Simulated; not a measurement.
# O_i (8-fold void) in Na2MoO4 (Fd-3m), charge 0, part 2 of 2

Wanted: the geometry of O_i (8-fold void) at charge 0 in Na2MoO4 (Fd-3m), and the states that it brings. We take a cell of 56 host atoms with 1 O put in.

Plane-wave PAW DFT, PBEsol and r2SCAN; relaxation and single points of a defect supercell.

So far: Set-up; Relaxing the atoms, PBEsol.

In doubt: warnings of the run leave room for a lower electronic state (step 2), so energies may not be the lowest and differences between runs may mislead.

## (2) Relaxing the atoms, PBEsol (continued)

Level of this step: plane-wave PAW DFT, PBEsol; relaxation of all atoms of a defect supercell.

Step by step:

```csv
step,energy less that of the first step (eV),largest force component (eV/Å)
1,0.0000,4.2489
2,-1.6595,1.0916
3,-2.6758,2.0901
4,-3.5837,2.4402
5,-4.4300,0.8527
6,-4.6382,1.8206
7,-4.8988,0.4577
8,-5.0321,0.2931
9,-5.0436,0.5460
10,-5.0673,0.0445
11,-5.0674,0.0422
12,-5.0689,0.0231
13,-5.0691,0.0078
```

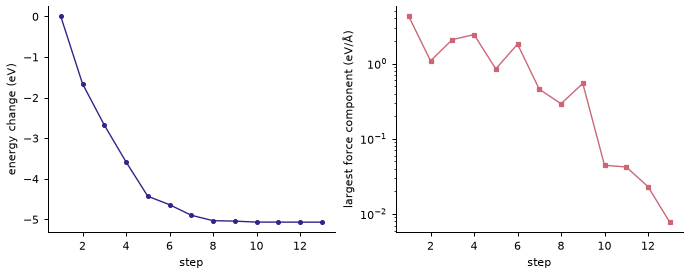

Energy and largest force along the relaxation.

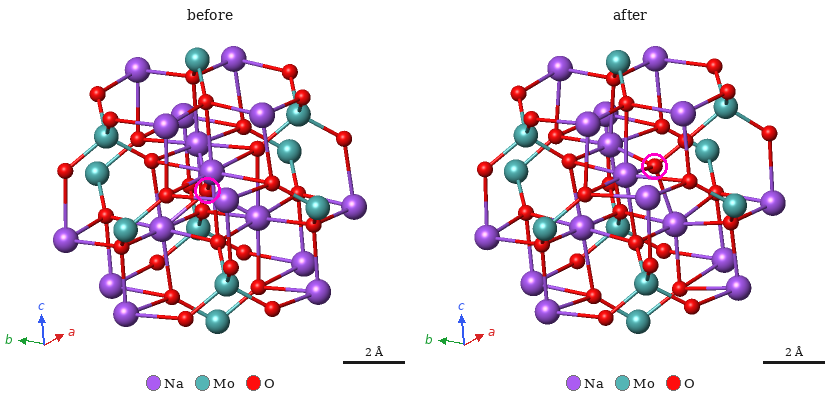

Before and after: the atoms that start within 5 Å of the centre. O57, which moves most, is ringed if it is among them.

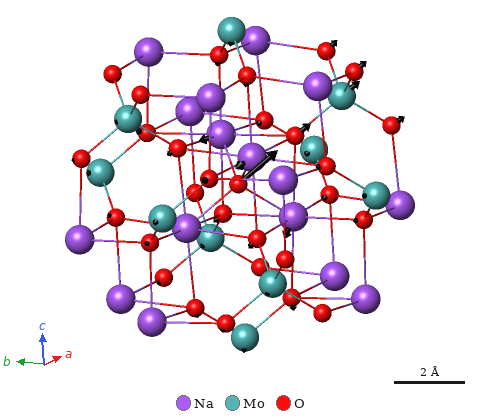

Displacements in the relaxation from the typed sites near the centre, exaggerated, the mean shift taken out; the longest in the cell stands for 1.16 Å.

The atoms that moved most (Å, from the sites as typed, ahead of the random displacement, the mean shift of all atoms taken out):

```csv
atom,dx,dy,dz,length
O57,0.675,-0.660,0.669,1.157
O46,0.169,-0.208,0.186,0.326
Na1,-0.095,0.295,-0.095,0.325
Na6,-0.096,0.097,-0.289,0.320
Na12,-0.285,0.098,-0.098,0.317
Mo22,0.178,-0.185,0.181,0.314
O42,0.107,-0.142,0.142,0.228
O54,0.138,-0.138,0.106,0.222
```

The largest force component ends at 0.0078 eV/Å, within the tolerance of 0.02 eV/Å. The energy fell by 5.07 eV, counted from the randomly displaced start.

Neighbours of O57 at the end:

```csv
atom,distance (Å)
O46,1.328
Na1,2.155
Na6,2.159
Na12,2.162
O41,2.876
O55,2.882
O28,2.893
Mo22,3.092
```

Among the atoms that came to bonding distance: O46–O57 1.33 Å (from 2.16).

## (3) Levels and charges at this geometry

Defect states can disperse in a cell of this size, so the energy is taken again at a 2×2×2 shifted mesh, on the relaxed structure. This run also reports how far each state near the gap is spread.

The sampling is now a 2×2×2 shifted mesh.

Contents of q0.point/input.yaml:

```yaml
crystal:
  checkpoint: "../q0.relax_smeared.run"
  host: checkpoint
basis:
  ecutwfc: 420
  xc_grid: 2
hamiltonian:
  xc: pbesol
kpoints:
  mp_grid: { grid: [2, 2, 2], shift: [0.5, 0.5, 0.5] }
scf:
  occupations: { method: fermi_dirac, width: 0.01 }
  max_iter: 80
output:
  forces: true
  eigenvalues: true
  charged_corrections:
    epsilon: 2.94
    static_epsilon: 6.43
    defect_position: [0.0, 1.0, 0.0]
  eigenstates: { localisation: true }
  populations: true
  band_densities: [{ bands: [v1, v1] }, { bands: [c1, c1] }]
  write_density: true
  write_potential: true
  volumetric_format: npy
checkpoint:
  read: "../q0.relax_smeared.run"
  write: "../q0.point.run"
  compress: false
  write_wavefunctions: false
  write_every: 100000
```

Command:

```
dft run input.yaml --threads 4 --pin off --max-ram 7536MiB --backend cpu --events-out ev --progress --plain --runs-dir out
```

Numbers of over 12 decimals in the logs are rounded to 6 here.

The program printed:

```text
[...]
crystal.checkpoint: the structure is that of <dir>, a `relax` run, at its step 13: its result, under pbesol at a charge of 0 e; 57 atoms read, 0 with a starting moment; crystal.structure_sha256 for this input is
[...]
Crystal: 57 atoms, lattice volume = 750.032 Å³
Basis set: ecut = 420 eV, 14771 PW (Γ), exchange–correlation on 128×128×128 points (8 copies of the dense FFT grid, shifted against one another)
Bands: 284, of which v1, the nominal top of the filled ones, is band 227 counted from 1 (226 counted from 0)
Symmetry: 1 space group operations
[...]
k-points: 4 of 8 (time reversal used)
[...]
Stability of the state it starts from, as read at its close in the unpolarized treatment: not read negative (Ritz values of 1 − χ₀K, real part plus size of imaginary part, from 1.0 to 1.1, by its mixing steps under no symmetry)
[...]
iter 1 solved again at ethr=9.01e-8 eV; its pass at ethr=3.10e-3 eV (dr2=4.09e-4 eV) is discarded
[...]
SCF iter   6: F=-81331.659923 eV  HF=-81331.659923 eV  |F-HF|=5.73e-9  |Δ(HF+E_count)|=   1.48e-8  Δρ=2.09e-6  dr2=3.53e-8  ethr=2.20e-11  ⟨swp⟩=7.0  Hψ=5696  notcnv=0
SCF 1 converged in 6 iterations: F = -81331.659923 eV  dr2 = 3.53e-8
[...]
SCF converged after 6 iterations
Free energy (F): -81331.659923 eV
[...]
Internal energy: -81331.659923 eV  (E = F + TS)
E sigma→0 (E₀):  -81331.659923 eV
Fermi energy:    7.058137 eV
[...]
--- Forces (eV/Å), atoms counted from 1 ---
  atom   1  Na    -0.00039757    -0.00072915     0.00062482
  atom   2  Na    -0.00023394    -0.00048344    -0.00001508
  [... 3 atoms left out ...]
  atom   6  Na     0.00001428    -0.00030886     0.00130433
  [... 5 atoms left out ...]
  atom  12  Na     0.00024866    -0.00032388     0.00060902
  [... 2 atoms left out ...]
  atom  15  Na    -0.00086027     0.00130576    -0.00100200
  [... 12 atoms left out ...]
  atom  28  O      0.00149911     0.00333133     0.00255289
  [... 3 atoms left out ...]
  atom  32  O     -0.00111786    -0.00292041    -0.00192804
  [... 8 atoms left out ...]
  atom  41  O      0.00210842     0.00219291     0.00154828
  [... 4 atoms left out ...]
  atom  46  O      0.00811339    -0.00420115     0.00628877
  [... 8 atoms left out ...]
  atom  55  O     -0.00002392     0.00273086     0.00409946
  [... 1 atom left out ...]
  atom  57  O     -0.00576910     0.00039734    -0.00625210
  max |Σ_I F_I| component: 1.72e-4 eV/Å
--- Band table (eV) ---
[...]
[... further k-points left out ...]
--- Löwdin populations: 57 sites ---
  site symbol       q [e]
     0     Na      8.2576
     1     Na      8.2589
  [... 3 atoms left out ...]
     5     Na      8.2574
  [... 5 atoms left out ...]
    11     Na      8.2573
  [... 2 atoms left out ...]
    14     Na      8.2521
  [... 12 atoms left out ...]
    27      O      6.6767
  [... 3 atoms left out ...]
    31      O      6.7024
  [... 8 atoms left out ...]
    40      O      6.6769
  [... 4 atoms left out ...]
    45      O      6.1546
  [... 8 atoms left out ...]
    54      O      6.6769
  [... 1 atom left out ...]
    56      O      6.4759
  spilling = 0.004691 (of n_electrons = 454.000000)
--- Band densities, each state counted as filled ---
  window                                       electrons  max residual (eV)  cut levels
  bands: [v1, v1]                               2.000000             1.4e-9           0
  bands: [c1, c1]                               2.000000             7.9e-5           0
```

Wall time 37 s (4 threads of Intel Xeon 6975P-C (Granite Rapids), shared host); peak memory 3.8 GiB; 2.2 min of CPU time.

Reading the cycles: dr2 is the Hartree energy of the density residual (eV), the measure of convergence; HF is the Harris–Foulkes estimate of the energy, which meets the free energy F at convergence.

Under PBEsol at a 2×2×2 shifted mesh the largest force component on this structure is 0.01 eV/Å.

States next to the filling edge at the first k-point, on the run's own zero (eigenstates.tsv). The participation number counts the atoms that a state is spread over, of 57; bands count from 0.

```csv
spin,band,energy (eV),occupation,participation,largest share on,share
both,221,4.198,2.00,21.9,O49,0.11
both,222,4.220,2.00,15.9,O36,0.14
both,223,4.226,2.00,24.0,O49,0.10
both,224,4.233,2.00,18.7,O49,0.14
both,225,5.404,2.00,3.1,O57,0.52
both,226,5.413,2.00,3.1,O57,0.52
both,227,8.699,0.00,6.4,Mo22,0.35
both,228,8.735,0.00,10.0,Mo22,0.25
both,229,8.762,0.00,16.9,Mo22,0.16
both,230,8.810,0.00,16.6,Mo17,0.14
both,231,8.824,0.00,19.0,Mo19,0.12
```

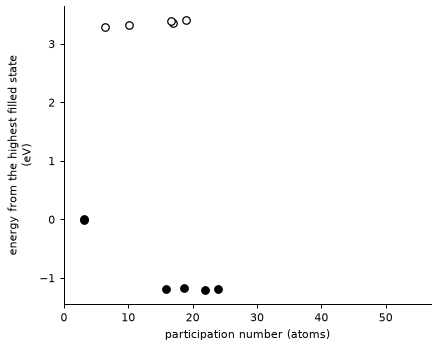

States next to the filling edge at the first k-point: energy against spread. Filled marks are occupied, open marks empty.

Under PBEsol at the first k-point of a 2×2×2 shifted mesh, the highest filled state is spread over 3 of 57 atoms, and the lowest empty one, 3.29 eV above it, is spread over 6 of 57 atoms.

Valence electrons by atom (Löwdin), nearest atoms first, with the excess over far atoms of the same element, which can also hold differences between inequivalent host sites (the log counts sites from 0):

```csv
atom,distance from the centre (Å),electrons,excess
O57,1.15,6.476,-0.226
Na15,2.03,8.252,-0.005
Na12,2.04,8.257,0.000
Na6,2.05,8.257,0.000
Na1,2.05,8.258,0.000
O55,2.23,6.677,-0.025
O41,2.23,6.677,-0.025
O28,2.23,6.677,-0.025
```

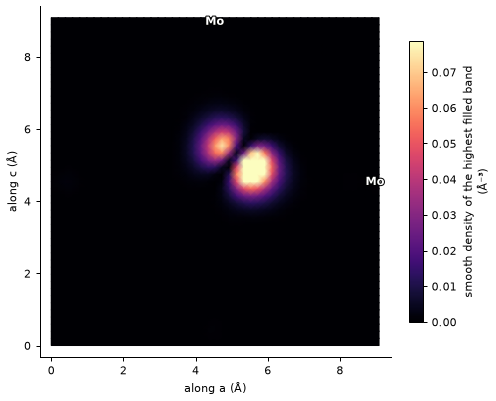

Smooth density of the highest filled band in the ac plane at fractional y = 0.000, through the centre, with atoms of Mo within 0.45 Å of it.

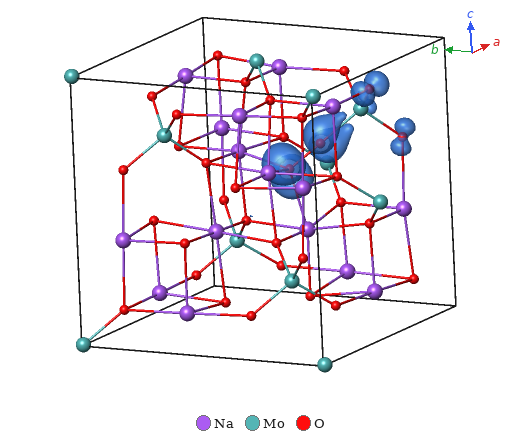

Surface of smooth density of the highest filled band = 0.064 Å⁻³, which holds about 70 % of the integral of its size. Bonds to atoms that aren't drawn are left out.

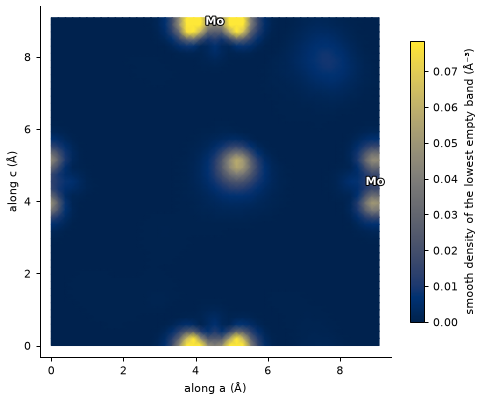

Smooth density of the lowest empty band in the ac plane at fractional y = 0.000, through the centre, with atoms of Mo within 0.45 Å of it.

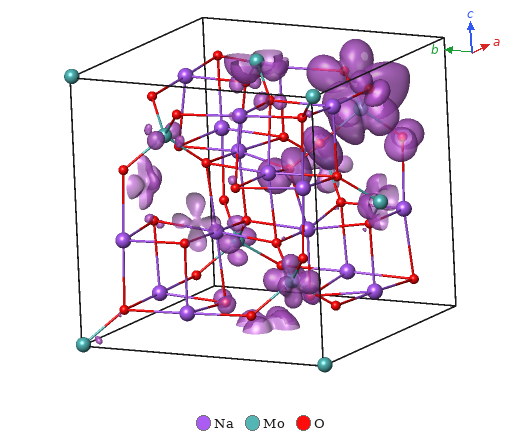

Surface of smooth density of the lowest empty band = 0.014 Å⁻³, which holds about 70 % of the integral of its size. Bonds to atoms that aren't drawn are left out.

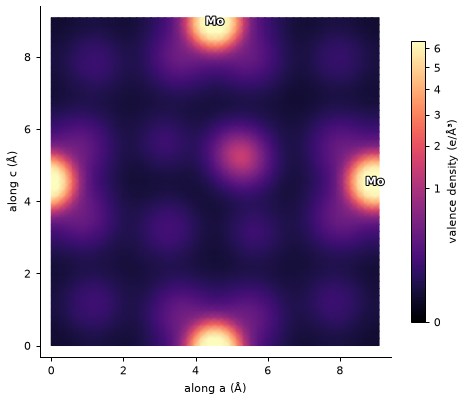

Valence density in the ac plane at fractional y = 0.000, through the centre, with atoms of Mo within 0.45 Å of it. It is the smooth field of the valence electrons, not physical close to the nuclei. The colour scale is stretched toward low values.

## (4) Single point on the relaxed structure, r2SCAN

r2SCAN on the same structure is run to see how far the result rests on the functional, though not on the errors that semilocal functionals share; the sampling changes too, to one point at (¼, ¼, ¼), so differences hold both changes.

The sampling is now one point at (¼, ¼, ¼).

Contents of q0.r2scan/input.yaml:

```yaml
crystal:
  checkpoint: "../q0.relax_smeared.run"
  host: checkpoint
basis:
  ecutwfc: 500
  xc_grid: 2
hamiltonian:
  xc: r2scan
kpoints:
  mp_grid: { grid: [1, 1, 1], shift: [0.25, 0.25, 0.25] }
scf:
  occupations: { method: fermi_dirac, width: 0.01 }
  max_iter: 80
output:
  forces: true
  eigenvalues: true
  charged_corrections:
    epsilon: 2.94
    static_epsilon: 6.43
    defect_position: [0.0, 1.0, 0.0]
checkpoint:
  write: "../q0.r2scan.run"
  compress: false
  write_wavefunctions: false
  write_every: 100000
```

The program printed:

```text
[...]
Crystal: 57 atoms, lattice volume = 750.032 Å³
Basis set: ecut = 500 eV, 19093 PW (Γ), exchange–correlation on 144×144×144 points (8 copies of the dense FFT grid, shifted against one another)
Bands: 284, of which v1, the nominal top of the filled ones, is band 227 counted from 1 (226 counted from 0)
Symmetry: 1 space group operations
[...]
k-points: 1
[...]
SCF iter   1: F=—  HF=-82358.881163 eV  |F-HF|=—  |Δ(HF+E_count)|=         —  Δρ=1.39e-2  dr2=2.08e0  dr2_τ=2.98e0  ethr=1.77e-3  ⟨swp⟩=6.0  Hψ=954  notcnv=0  defer=35
[...]
SCF iter   3: F=—  HF=-82359.095167 eV  |F-HF|=—  |Δ(HF+E_count)|=   7.14e-2  Δρ=2.95e-3  dr2=4.56e-2  dr2_τ=4.66e-3  ethr=1.05e-4  ⟨swp⟩=4.0  Hψ=349  notcnv=0  defer=28
[...]
Internal energy: -82359.087391 eV  (E = F + TS)
E sigma→0 (E₀):  -82359.087391 eV
Fermi energy:    6.954706 eV
[...]
--- Forces (eV/Å), atoms counted from 1 ---
  atom   1  Na     0.00441148    -0.01888428     0.00521128
  atom   2  Na    -0.00236425     0.00829796    -0.00056871
  [... 3 atoms left out ...]
  atom   6  Na     0.00451468    -0.00481491     0.02050640
  [... 5 atoms left out ...]
  atom  12  Na     0.02014556    -0.00498782     0.00507751
  [... 2 atoms left out ...]
  atom  15  Na    -0.00110612     0.00117348    -0.00117050
  [... 12 atoms left out ...]
  atom  28  O     -0.02903122    -0.03290383    -0.02790100
  [... 3 atoms left out ...]
  atom  32  O      0.01175429    -0.01679693    -0.01124908
  [... 8 atoms left out ...]
  atom  41  O      0.03369685     0.02978751    -0.02800047
  [... 4 atoms left out ...]
  atom  46  O      0.24096389    -0.26462645     0.24974360
  [... 8 atoms left out ...]
  atom  55  O     -0.02948159     0.03017610     0.03594198
  [... 1 atom left out ...]
  atom  57  O     -0.23043470     0.25264904    -0.24028328
  max |Σ_I F_I| component: 7.20e-3 eV/Å
--- Band table (eV) ---
[...]
[key lines of the parts left out:]
SCF converged after 11 iterations
Free energy (F): -82359.087391 eV
```

Run time: 20 s. Hardware: 4 threads; peak memory 1.9 GiB.

Under r2SCAN at one point at (¼, ¼, ¼) the largest force component on this structure is 0.26 eV/Å, so it isn't at rest in these settings. Filled and empty levels lie 3.57 eV apart, against 3.29 eV under PBEsol at the same k-points.

## (5) One more run at this charge

The first relaxation is repeated from another random start, with a change in its input.

Contents of q0.try0/input.yaml:

```yaml
crystal:
  lattice:
    - [9.08573038, 0.0, 0.0]
    - [0.0, 9.08573038, 0.0]
    - [0.0, 0.0, 9.08573038]
  atoms:
    - { symbol: Na, position: [0.125, 0.125, 0.125] }
    - { symbol: Na, position: [0.125, 0.625, 0.625] }
[... 3 atom lines left out ...]
    - { symbol: Na, position: [0.125, 0.875, 0.875] }
[... 5 atom lines left out ...]
    - { symbol: Na, position: [0.875, 0.875, 0.125] }
[... 2 atom lines left out ...]
    - { symbol: Na, position: [0.875, 0.125, 0.875] }
[... 12 atom lines left out ...]
    - { symbol: O, position: [0.86275759, 0.86275759, 0.86275759] }
[... 11 atom lines left out ...]
    - { symbol: O, position: [0.61275759, 0.88724241, 0.11275759] }
    - { symbol: O, position: [0.13724241, 0.13724241, 0.86275759] }
[... 4 atom lines left out ...]
    - { symbol: O, position: [0.13724241, 0.86275759, 0.13724241] }
[... 3 atom lines left out ...]
    - { symbol: O, position: [0.38724241, 0.88724241, 0.88724241] }
[... 1 atom line left out ...]
    - { symbol: O, position: [0.88724241, 0.88724241, 0.38724241] }
[... 2 atom lines left out ...]
    - { symbol: O, position: [0.86275759, 0.13724241, 0.13724241] }
[... 1 atom line left out ...]
    - { symbol: O, position: [0.0, 1.0, 0.0] }
  host:
    repeats: [1, 1, 1]
    atoms:
      - { symbol: Na, position: [0.125, 0.125, 0.125] }
      - { symbol: Na, position: [0.125, 0.625, 0.625] }
      # ... 54 more atoms of the perfect host
basis:
  ecutwfc: 420
  xc_grid: 2
hamiltonian:
  xc: pbesol
kpoints:
  mp_grid: { grid: [1, 1, 1], shift: [0.25, 0.25, 0.25] }
scf:
  occupations: { method: cold, width: 0.3 }
  max_iter: 80
output:
  forces: true
  charged_corrections:
    epsilon: 2.94
    static_epsilon: 6.43
    defect_position: [0.0, 1.0, 0.0]
relax:
  f_tol: 0.02
  max_steps: 40
  random_displacement: { amplitude: 0.05, seed: 5534 }
```

The program printed:

```text
[... repeated set-up lines and file paths are left out, and long positions are rounded to six places ...]
The last accepted step is kept in <dir> (removed where the run ends without a failure and the disk answers)
Engine: dft, x86_64-unknown-linux-gnu
Pseudopotentials: kind: paw
Pseudopotential: Na, paw, valence charge 9, recommended cutoff 420 eV (normal), Na.paw
Pseudopotential: Mo, paw, valence charge 14, recommended cutoff 420 eV (normal), Mo.paw
Pseudopotential: O, paw, valence charge 6, recommended cutoff 420 eV (normal), O.paw
Functional definition: PBEsol
  exchange = pbesol_x
  correlation = pbesol_c
Crystal: 57 atoms, lattice volume = 750.032 Å³
Basis set: ecut = 420 eV, 14771 PW (Γ), exchange–correlation on 128×128×128 points (8 copies of the dense FFT grid, shifted against one another)
Bands: 284, of which v1, the nominal top of the filled ones, is band 227 counted from 1 (226 counted from 0)
Symmetry: 1 space group operations
k-points: 1
Non-local potential: Na, projectors of the file, l = 0: 3, l = 1: 2, l = 2: 1
Non-local potential: Mo, projectors of the file, l = 0: 3, l = 1: 2, l = 2: 2, l = 3: 1
Non-local potential: O, projectors of the file, l = 0: 2, l = 1: 2, l = 2: 1
PAW form: soft (Blöchl's): semilocal exchange-correlation on the pseudo side does not see the compensation charge
PAW frozen core: Na, regenerated for the run's functional, and the local potential with it (the file was generated under x = pbe(κ = 0.804, μ = 0.219515), c = pbe(β = 0.066725))
PAW frozen core: Mo, regenerated for the run's functional, and the local potential with it (the file was generated under x = pbe(κ = 0.804, μ = 0.219515), c = pbe(β = 0.066725))
[...]
E_kinetic    = 11198.428773
  E_local      = -41945.696097  (includes V_loc(G=0)·N_el)
  E_nonlocal   = 4595.315936
  E_hartree    = 14633.640721
  E_xc         = -4463.149421
  E_vxc        = -5686.059631  (∫ρ·V_xc dr)
  E_paw        = -34218.619750  (= ΣΔE_a)
  E_vpaw       = -2943.498713  (= ΣTr[D̂ρ^β])
  E_aug_tail   = 0.082523  (compensation charges beyond the density's cutoff)
  E_ewald      = -31131.988981
  E_core_change = 3.713996  (= ΣΔE_core)
  E_smearing   = -0.208833  (= −TS)
  E_closure    = -0.000000  (closes the sum)
  Σ components = -81328.481133   (vs F -81328.481133, Δ=0.00e0)
--- Forces (eV/Å), atoms counted from 1 ---
  atom   1  Na     0.53306665     0.49933623     0.56992407
  atom   2  Na    -0.06786800     0.12404921     0.01433656
  [... 3 atoms left out ...]
  atom   6  Na     0.39030378    -0.59584515    -0.55344749
  [... 5 atoms left out ...]
  atom  12  Na    -0.41886869    -0.32522652     0.40422202
  [... 2 atoms left out ...]
  atom  15  Na    -0.73856494     0.62492057    -0.72852136
  [... 12 atoms left out ...]
  atom  28  O     -0.51345145    -0.57053825    -0.47950423
  [... 8 atoms left out ...]
  atom  37  O     -0.01158430     0.03813727    -0.03749306
  [... 3 atoms left out ...]
  atom  41  O      0.47586677     0.61308876    -0.49977246
  [... 4 atoms left out ...]
  atom  46  O      0.65864255    -0.78015666     0.70656313
  [... 8 atoms left out ...]
  atom  55  O     -0.50675587     0.40951604     0.47958647
  [... 1 atom left out ...]
  atom  57  O      0.37306716    -0.00373425     0.16977256
  max |Σ_I F_I| component: 1.08e-3 eV/Å
--- Band table (eV) ---
  k-point 0: bands = ["-56.0315", "-55.9663", "-55.9637", "-55.9592", [... 276 left out ...] "14.3740", "14.3980", "14.7389", "14.7874"]
End of that report.
this run last wrote the structure of step 2 to <dir>
Error: did not converge after 80 iterations: dr2 = 2.83e-2 (threshold 3.80e-5), under the density mixer `msr1`, which `scf.mixing.algorithm: auto` chose by the deck's other keys (type `scf.mixing.algorithm: msr1` to keep it); [...]
[key lines of the parts left out:]
Free energy (F): -81328.481133 eV
Fermi energy:    5.190733 eV
```

Elapsed: 1.9 min, on 4 threads; peak memory 1.7 GiB.

No converged result was reached; the numbers in the log don't describe the system.

The program's message: “Error: did not converge after 80 iterations: dr2 = 2.83e-2 (threshold 3.80e-5), under the density mixer `msr1`, which `scf.mixing.algorithm: auto` chose by the deck's other keys (type `scf.mixing.algo …”

What was changed: wide smearing.

From the caveats of place-levels on the PBEsol run of this state at a 2×2×2 shifted mesh, each cut to its opening words:

- charge 0: its displacements don't fall off away from the defect: farther atoms stand 0.048 Å off the host's places

## (6) Summary of results

```json
{"charge": "0", "total moment": "none, the run has no spin polarisation", "energy gained in the first finished relaxation of this state as set up": "5.07 eV, from the start as set up", "largest displacement from the places given at the start (PBEsol)": "1.16 Å", "neighbours of O57 (PBEsol)": "O 1.33, Na 2.15, Na 2.16, Na 2.16, O 2.88, O 2.88, O 2.89 Å", "highest filled state at the first k-point": "spread over 3 of 57 atoms", "lowest empty state at the first k-point": "3.29 eV above it, spread over 6 of 57 atoms"}
```

**Reading.** At charge 0 the cell relaxes by 5.07 eV from its start (a figure that depends in part on that start) in its first finished relaxation; after the last one (PBEsol) atoms stand up to 1.16 Å from the places given at the start; at the first k-point the highest filled state is spread over 3 of 57 atoms and the lowest empty one lies 3.29 eV above it. place-levels (PBEsol) holds charge 0 at 0 μB (lowest) and 2 μB (1.75 eV over the lowest), and puts (+1/0) at 1.20 eV and (0/−1) at 3.67 eV above the valence top, with a gap of 4.45 eV. The energy fell by 5.069 eV from the randomly displaced start; against the sites as typed, O57 ends farthest off, by 1.16 Å, once the mean shift is taken out. O57 ends 1.15 Å from where it was put, so the defect's name tells the start alone. Fixed occupations did not converge here, and a width of 0.01 eV did. Limits: PBEsol makes the gap too small and tends to spread out bound carriers.

[Logs are printed without paths, hosts, clocks, repeated set-up lines and the standing remarks that a program may print on its own settings, such as how far it seeks lower states.]

[Hosts, paths, dates, database ids (printed as entryN), source tags and the programs' standing remarks are cut or masked in the printed files.]

[A defect's name tells the site on which it was built; relaxed atoms can leave that site.]

[For some hosts the program warned that the k-mesh of the response run may be too coarse for force constants and the static dielectric constant; such warnings are not shown here.]
